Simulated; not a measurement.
**A Fermi-surface study of a single layer of Ta2Se (space group of the slab cell P4/nmm)**

Input file:

```yaml
crystal:
  lattice:
    - [3.375, 0.0, 0.0]
    - [0.0, 3.375, 0.0]
    - [0.0, 0.0, 20.206856]
  atoms:
    - { symbol: Ta, position: [0.5, 0.0, 0.38093693] }
    - { symbol: Ta, position: [0.0, 0.5, 0.61906307] }
    - { symbol: Ta, position: [0.5, 0.0, 0.53775764] }
    - { symbol: Ta, position: [0.0, 0.5, 0.46224236] }
    - { symbol: Se, position: [0.5, 0.0, 0.678327] }
    - { symbol: Se, position: [0.0, 0.5, 0.321673] }
basis:
  ecutwfc: 420
kpoints:
  mp_grid: { grid: [20, 20, 1] }
hamiltonian:
  xc: pbe
scf:
  occupations: { method: gaussian, width: 0.05 }
output:
  forces: true
  eigenvalues: true
  eigenstates:
    nscf_kmesh: { grid: [36, 36, 1] }
    top_band: c12
    de_dk: true
    localisation: true
checkpoint:
  write: ck
  compress: false
  write_wavefunctions: false
  write_every: 100000
magnetization:
  noncollinear: true
  spin_orbit: true
```

Launched as:

```sh
dft run input.yaml --threads 2 --pin off --max-ram 5120MiB --backend cpu --events-out ev --progress --plain --runs-dir out
```

Theory: DFT PBE, spin-orbit coupling, plane waves, PAW; levels and slopes on a dense k mesh at the converged density. Non-magnetic. With an inversion centre and no moment every band is doubly degenerate; a pair is shown and named once. The levels come from a k mesh of 36×36×1 points. Cell and positions as given, without relaxation (largest force 0.4 eV/Å).

## 1. The sheets

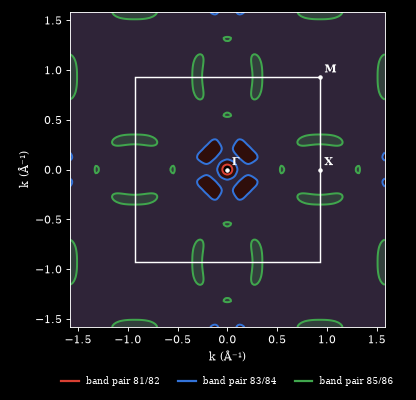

Fermi surface of this layer. Contours mark where each band crosses the level; filled states are shaded.

> Summarise the topology of this Fermi surface.

Three doubly degenerate bands cross the Fermi level.

Band pair 81/82: one hole pocket centred at Γ, no more than about three mesh steps wide (0.22 % of the zone), only 30 meV deep.
Band pair 83/84: four hole pockets on the M–Γ line (each 1.0 % of the zone) and one hole pocket centred at Γ (0.89 % of the zone).
Band pair 85/86: four electron pockets on the X–M line (each 1.2 % of the zone) and four electron pockets on the Γ–X line, no more than about three mesh steps wide (each 0.08 % of the zone), only 20 meV deep.
The shape of the surface of all these bands changes its kind within 0.04 eV of this level, so small parts may appear, vanish, join or separate.

## 2. Shifting the Fermi level

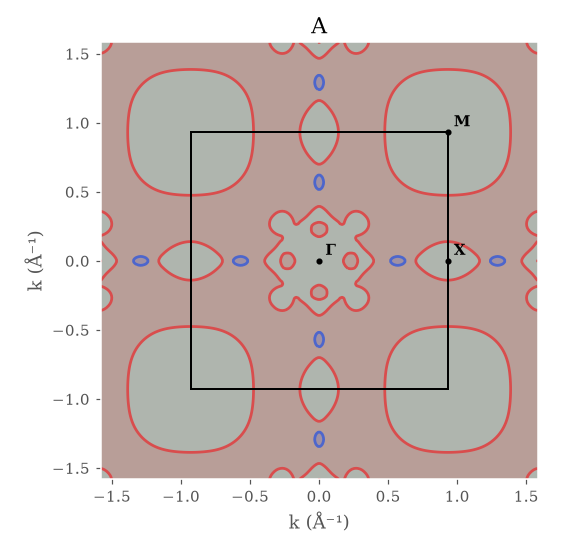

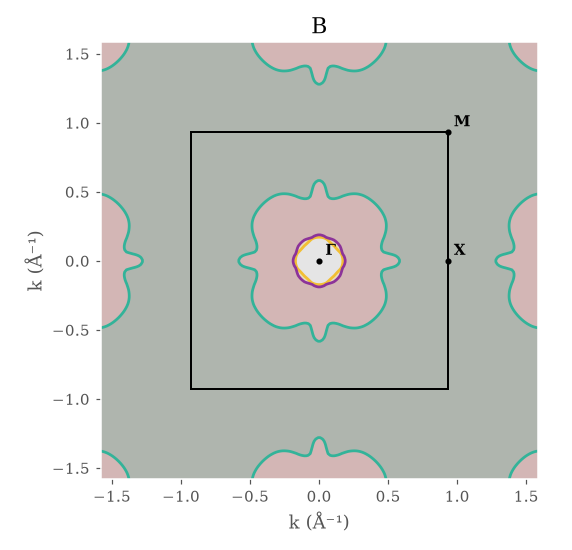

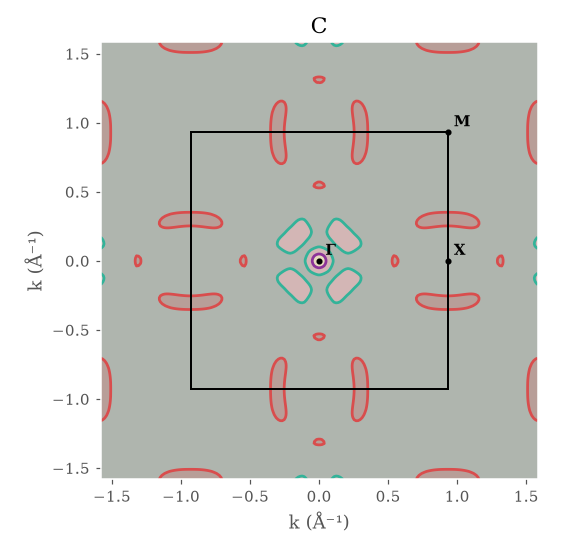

Constant-energy contours of this layer at the Fermi level, 0.25 eV below it and 0.25 eV above it, in shuffled order (rigid bands, one colour a band; states under the level are shaded).

> Order the panels by energy.

B lies 0.25 eV below, C is the Fermi surface and A lies 0.25 eV above: electron regions grow and hole regions shrink with energy.

## 3. Cuts and bands

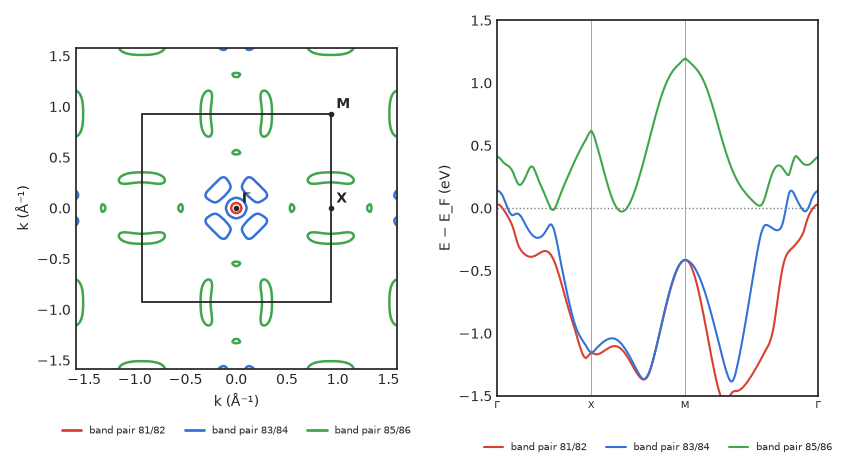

This layer: cut through the Fermi surface in the plane of the sheet, and the bands that cross the Fermi level.

> For each band, read its level at the labelled points (eV from the Fermi level).

| band | Γ | M | X |
| --- | --- | --- | --- |
| band pair 81/82 | +0.03 | −0.41 | −1.16 |
| band pair 83/84 | +0.14 | −0.41 | −1.16 |
| band pair 85/86 | +0.41 | +1.20 | +0.62 |

Negative values are filled states.

Band pair 85/86 ends within 0.03 eV of the Fermi level, so pockets and density of states there aren't settled. Necks and pockets thinner than about two mesh steps aren't resolved, so separate pockets may in truth be joined.

Cost: 28 min on 2 threads of AMD EPYC 7R43 64-Core Processor (Zen 3), with other jobs on the host, peak memory 3.7 GiB.
